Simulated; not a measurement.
# Run report: InNH₆O₃, single-point calculation

System: InNH₆O₃, multiplicity 9.
Method: UKS wB97M-V/ANO-RCC-VTZP.

Some settings of this run were made unusual or wrong on purpose. The geometry comes from this level: PBE0-D4/def2-TZVP. Figures and captions count atoms from 1; the log counts them from 0 in places.

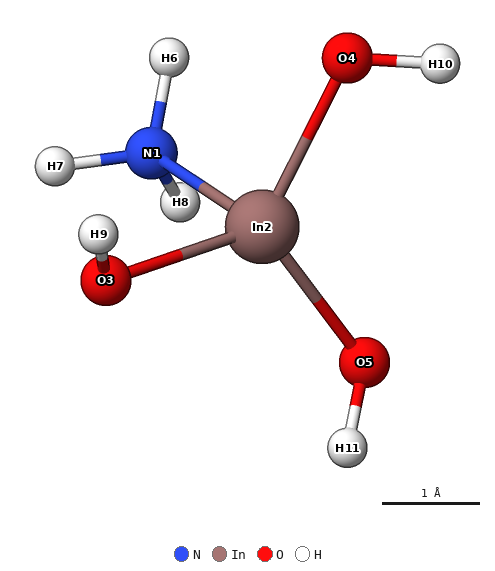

**Figure 1.** The input geometry (ball-and-stick view, seen at a tilt; atoms are numbered from 1 in the order of the input). Sticks mark near contacts.

Input
```yaml
crystal:
  periodic: [false, false, false]
  atoms:
    - {symbol: N, position_ang: [-1.411092, 0.564873, 0.533378]}
    - {symbol: In, position_ang: [0.605700, -0.247452, -0.223625]}
    - {symbol: O, position_ang: [1.189698, -1.039073, 1.519295]}
    - {symbol: O, position_ang: [1.353922, 1.524076, -0.778196]}
    - {symbol: O, position_ang: [-0.157039, -1.455490, -1.625067]}
    - {symbol: H, position_ang: [-1.435750, 1.573480, 0.433369]}
    - {symbol: H, position_ang: [-1.535209, 0.327089, 1.511083]}
    - {symbol: H, position_ang: [-2.170728, 0.161434, -0.003315]}
    - {symbol: H, position_ang: [2.003661, -0.647378, 1.842424]}
    - {symbol: H, position_ang: [1.555409, 1.557283, -1.715564]}
    - {symbol: H, position_ang: [0.066827, -2.375941, -1.473282]}
basis:
  gaussian: {orbitals: ANO-RCC-VTZP, final_grid: {core_spheres: 8, valence_spheres: 7, degree: 23}, point_charges: [{charge: 1.00, position_ang: [6.472, 0.371, 0.398]}]}
magnetization: {spin_polarized: true, initial_magnetization: 8}
hamiltonian: {xc: {name: wB97M-V}}
output: {forces: true}
```

Launch command:
```bash
dft run in.yaml --threads 4 --pin off --events-out ev --progress --plain --max-ram 10444MiB
```

The program's output
```
Functional definition: wB97M-V
  name "wB97M-V"
  cite "Mardirossian & Head-Gordon, J. Chem. Phys. 144, 214110 (2016) doi:10.1063/1.4952647"
  cite "Becke, J. Chem. Phys. 107, 8554 (1997) doi:10.1063/1.475007"
  cite "Vydrov & Van Voorhis, J. Chem. Phys. 133, 244103 (2010) doi:10.1063/1.3521275"
  # Of w^i u^j: cxij and so on, Table III.
  parameter omega = 0.3/bohr
  parameter cx = 0.15
  parameter cx01 = 1.007
  parameter cx10 = 0.259
  parameter css00 = 0.443
  parameter css04 = -1.437
  parameter css10 = -4.535
  parameter css20 = -3.390
  parameter css43 = 4.278
  parameter cos00 = 1.000
  parameter cos10 = 1.358
  parameter cos20 = 2.924
  parameter cos21 = -8.812
  parameter cos60 = -1.390
  parameter cos61 = 9.142
  parameter b = 6.0
  parameter c = 0.01
  gx(w, u) = 1 - cx + cx01*u + cx10*w
  gss(w, u) = css00 + css04*u^4 + css10*w + css20*w^2 + css43*w^4*u^3
  gos(w, u) = cos00 + cos10*w + (cos20 + cos21*u)*w^2 + (cos60 + cos61*u)*w^6
  exchange = spin_sum(e_x_unif_sr(omega)*gx(b97_w, b97_u_x)) + cx*exact_x_sr(omega) + exact_x_lr(omega)
  correlation = spin_sum(e_c_pw_mod_same_spin*gss(b97_w, b97_u_same))
      + integral(e_c_pw_mod_opposite_spin*gos(b97_w_opposite, b97_u_opposite)) + vv10(b, c)
1940 factors; their error is unknown
437 factors; integrals over basis functions are off by at most 4.5e-6 eV
mean field evaluation 1: about -167718.5813 eV, gradient 3.9e1 eV
mean field evaluation 2: about -167697.7360 eV, gradient 8.1e1 eV
mean field evaluation 4: about -167725.8558 eV, gradient 6.0e0 eV
mean field evaluation 8: about -167726.7901 eV, gradient 1.6e0 eV
mean field evaluation 16: about -167727.7239 eV, gradient 6.6e-2 eV
mean field evaluation 32: about -167727.7701 eV, gradient 7.6e-1 eV
mean field -167727.77795425 eV, -6163.8821498476 hartree, gradient 2.2e-5 eV, S^2 20.013445; 6 other end points of the search recorded, 0 dependent functions left out
the calculation of the forces begins
reference -167727.77801176 eV, -6163.8821519609 hartree; 47, 39 occupied and 225, 233 virtual orbitals, 1940 factors
Total energy: -167727.77801176 eV, -6163.8821519609 hartree
Relativity: scalar
Atom 0 at    -1.411092     0.564873     0.533378 Å, force    -4.426512     1.911708     1.771748 eV/Å
Atom 1 at     0.605700    -0.247452    -0.223625 Å, force     2.475594    -0.991023    -0.590398 eV/Å
Atom 2 at     1.189698    -1.039073     1.519295 Å, force    -1.526845    -2.775028     3.168693 eV/Å
Atom 3 at     1.353922     1.524076    -0.778196 Å, force     0.918672     4.217359     1.959499 eV/Å
Atom 4 at    -0.157039    -1.455490    -1.625067 Å, force    -2.779341    -1.276618    -4.252577 eV/Å
Atom 5 at    -1.435750     1.573480     0.433369 Å, force     1.114027     1.737969    -0.630143 eV/Å
Atom 6 at    -1.535209     0.327089     1.511083 Å, force     0.901294    -0.970869     1.672388 eV/Å
Atom 7 at    -2.170728     0.161434    -0.003315 Å, force    -0.447930    -1.328807    -1.579494 eV/Å
Atom 8 at     2.003661    -0.647378     1.842424 Å, force     2.904003     1.388014     0.944092 eV/Å
Atom 9 at     1.555409     1.557283    -1.715564 Å, force     0.600688    -0.039437    -2.875274 eV/Å
Atom 10 at     0.066827    -2.375941    -1.473282 Å, force     0.517181    -1.848680     0.344965 eV/Å
Dipole moment:    -2.000814    -0.212166    -0.310429 e Å
```

Outcome

| quantity | value |
| --- | --- |
| outcome | converged |
| total energy | −167727.7780 eV |
| ⟨S²⟩ | 20.013 |
| SCF solution under orbital rotations | stable |
| largest force (length of the vector) | 5.238 eV/Å |
| dipole moment | 9.78 D |
| hardware | 4 threads of Intel Xeon, 15 GiB of memory available, shared host |
| wall time | 55 s (CPU time 3.5 min) |
| peak memory | 2.9 GiB |

What went wrong

The input was spoiled on purpose: spin. The program still converged, but the numbers can't be taken as results for the intended system.
